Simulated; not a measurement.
**InSe: density, localisation and related maps**

```
CELL_PARAMETERS angstrom
3.90469 0.00000 0.00000
-1.95235 3.38156 0.00000
0.00000 0.00000 23.71582
ATOMIC_POSITIONS crystal
In 0.00000 0.00000 0.00156
In 0.66667 0.33333 0.33489
In 0.33333 0.66667 0.66823
In 0.66667 0.33333 0.22031
In 0.33333 0.66667 0.55365
In 0.00000 0.00000 0.88698
Se 0.33333 0.66667 0.05672
Se 0.00000 0.00000 0.39006
Se 0.66667 0.33333 0.72339
Se 0.00000 0.00000 0.16540
Se 0.66667 0.33333 0.49874
Se 0.33333 0.66667 0.83207
```

Space group R3m; computed pressure about 4 GPa in this cell.

These are results of DFT, PBEsol, PAW with the program's default frozen-core files, scalar-relativistic; relaxation of cell and atoms, not measurements.

The density is the valence pseudo-density of a PAW calculation; it isn't the true density close to the nuclei.

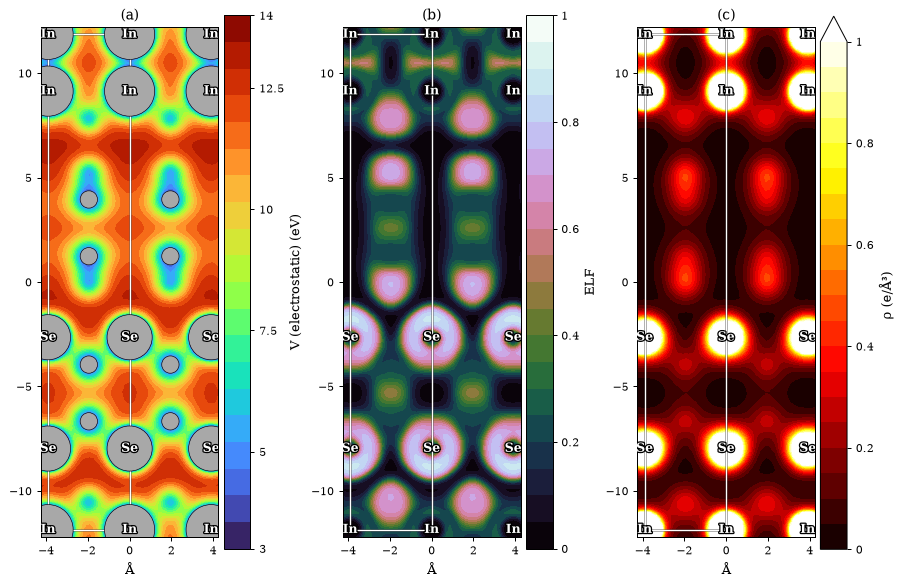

Figure 1. (a) electrostatic potential (local pseudopotential plus Hartree) felt by an electron; (b) electron localisation function; (c) valence charge density (pseudo) on the (100) plane of the conventional cell. Grey discs cover the atomic cores in the potential map.

**What does the map show?**

The section cuts through In and Se sites.
In–In (2.72 Å): the density is about 0.37 e/Å³ at the midpoint; the ELF reaches about 0.50 near the midpoint.
Between the atoms the lowest density in this plane is 0.01 e/Å³.
The ELF also peaks beside Se, away from the bonds: lone-pair regions.
Outside the cores the potential energy rises away from the atoms and is highest about 2.5 Å from the nearest atoms; its zero is arbitrary.

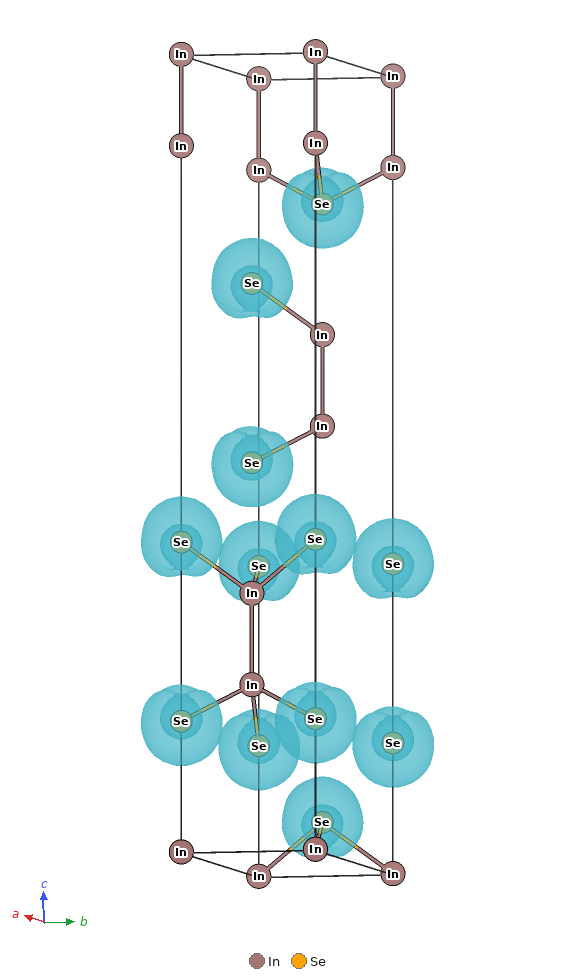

Figure 2. Isosurface of the electron localisation function at 0.7 (cyan), seen at an oblique angle. Only the valence region is drawn (cores and ρ < 0.01 e/Å³ removed). Sticks mark near contacts.

**Identify the bonds, lone pairs and shells in this picture.**

At this value the surface marks out six regions wrapped around Se (the valence shell of each), counted in one cell of 12 atoms. Regions shared between cells count once. Profiles from the grid: In–Se (2.60 Å): the ELF is about 0.50 at the midpoint.

**Does the calculation give a band gap?**

It is gapped, with a Kohn–Sham gap of 0.50 eV on the k-point mesh, an upper bound to the gap of this method.

Cost: the PBEsol relaxation behind this (4 atoms in its input) needed 4.1 min (wall time) on one thread of Intel Xeon Platinum 8375C (Ice Lake), with a peak memory of 0.67 GiB. The command was `dft run input.yaml --threads 1 --pin off --max-ram 3072MiB --backend cpu --events-out ev --progress --plain --runs-dir out`. The host was shared, so the time is rough. The program was a development build.
